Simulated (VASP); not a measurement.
## SbSe2: pressure against volume scale, fitted and tested on a withheld row

System: SbSe2, 1 Sb and 2 Se in the cell, space group P-3m1. It takes the structure of COD entry 1538289, VSe2 (space group 164 there), with some of its atoms replaced by other elements, volume scaled by an estimate. From the study “A VASP study of SbSe2 (PBE): structure first, properties next”.

Method: PBE; plane waves and PAW (Sb, Se); invented cell (VASP 6.6.1). Settings shared by all rows: PAW datasets (Sb, Se), PAW release PBE 64, 7×7×4 k-mesh, ENCUT 400 eV, ISMEAR 0, SIGMA 0.05 eV. The other levels ran on the cell relaxed with PBE, and without spin-orbit coupling unless named. Spin-orbit coupling is left out, and with elements this heavy it would split and shift bands near the Fermi level. The k-sampling is coarse for a metal, so the Fermi level, pressures and the shape of the cell carry errors. With an odd electron count and no spin the cell is a metal by construction. The bonds form layers, and without a dispersion term the spacing between them, and what depends on it, is unreliable. All values are for a static lattice at zero temperature.

The table, with one value held back:

```csv
volume scale,pressure (GPa)
0.94,4.039
0.96,?
0.98,1.217
1,0.030
1.02,-1.030
1.04,-1.977
1.06,-2.822
```

**Question.** What pressure should the row at volume scale = 0.96 hold? Fit a suitable law to the other rows.

**Law.** The bulk modulus is B = −dP/d ln V, and it changes with volume, so the pressure is fitted as a parabola in u = ln(V/1). In symbols, P = c0 + c1 u + c2 u², with pressure in GPa.

**Fit.** Least squares on 6 rows gives c0 = 0.030731, c1 = -56.5448 and c2 = 132.162.

| volume scale | u | computed | fit | computed − fit |
| --- | --- | --- | --- | --- |
| 0.94 | -0.061875 | 4.039 | 4.0355 | 0.0035 |
| 0.98 | -0.020203 | 1.217 | 1.2270 | -0.0100 |
| 1 | 0 | 0.030 | 0.0307 | -0.0007 |
| 1.02 | 0.019803 | -1.030 | -1.0372 | 0.0072 |
| 1.04 | 0.039221 | -1.977 | -1.9837 | 0.0067 |
| 1.06 | 0.058269 | -2.822 | -2.8153 | -0.0067 |

At V = 1, where u = 0, the slope gives B = −dP/d ln V = 56.5 GPa. The fit crosses zero pressure at u = 5.4e-4, V = 1.001.

Shape and fractional positions are held, so this modulus can lie above that of a cell free to relax.

**Prediction.** At volume scale = 0.96, u = -0.040822, so the law predicts 2.5592 GPa. The computed value is 2.545 GPa, 0.0142 below the prediction (0.6 % of it). The row lies between fitted rows, so this is an interpolation. The miss is 2.2 times the rms residual of the fit, 0.0065.

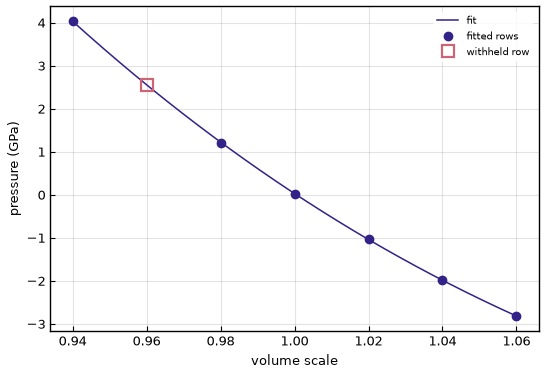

The rows, the fitted law and the withheld row.

Wall times in the study that this comes from, which may hold more runs than are used here (VASP, SCF, PBE, SbSe2, 3 atoms, k-mesh 7×7×4, cutoff 400 eV): 6 runs, 29 to 35 s each, on 1 MPI rank of AMD EPYC 7R43 (Zen 3), shared host.

[Lines on the potential files, build, host, timing and source positions are cut from VASP's logs without a mark.]

[Logs are printed without paths, hosts, clocks, repeated set-up lines and the standing remarks that a program may print on its own settings, such as how far it seeks lower states.]

[Hosts, paths, dates, database ids (printed as entryN), source tags and the programs' standing remarks are cut or masked in the printed files.]

[A measured line is paired with the nearest computed mode of its activity, which favours agreement.]

[In band tables of VASP the shares of atoms and orbitals are scaled to a sum of 1 inside the atoms' spheres.]
